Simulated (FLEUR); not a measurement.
# YCr₂Si₂: which moments are parallel?

YCr₂Si₂ (space group I4/mmm, No. 139). Collinear spins, PBE in FLEUR. Arrows show the moments; their direction in space is only a way to draw them. Other atoms are drawn small. Thin lines mark a cell that repeats in the calculation.

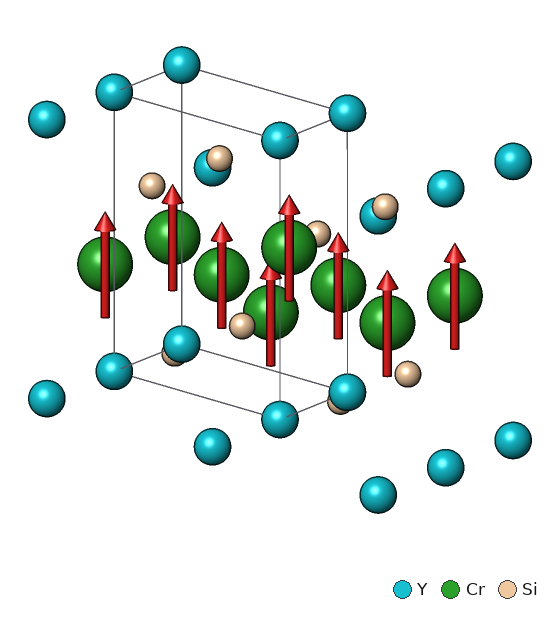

The Cr atoms carry 0.65 μB each, as FLEUR attributes them to the atoms. All Cr moments point the same way: the order is ferromagnetic. Whether this order is the lowest in energy takes runs of other orders to tell.

Cost of the run (FLEUR, SCF, PBE, LAPW, spin-polarised, YCr2Si2, 5 atoms, k-mesh 10×10×10): 8.6 min of wall time on 4 MPI ranks of Arm Neoverse V1, shared host.
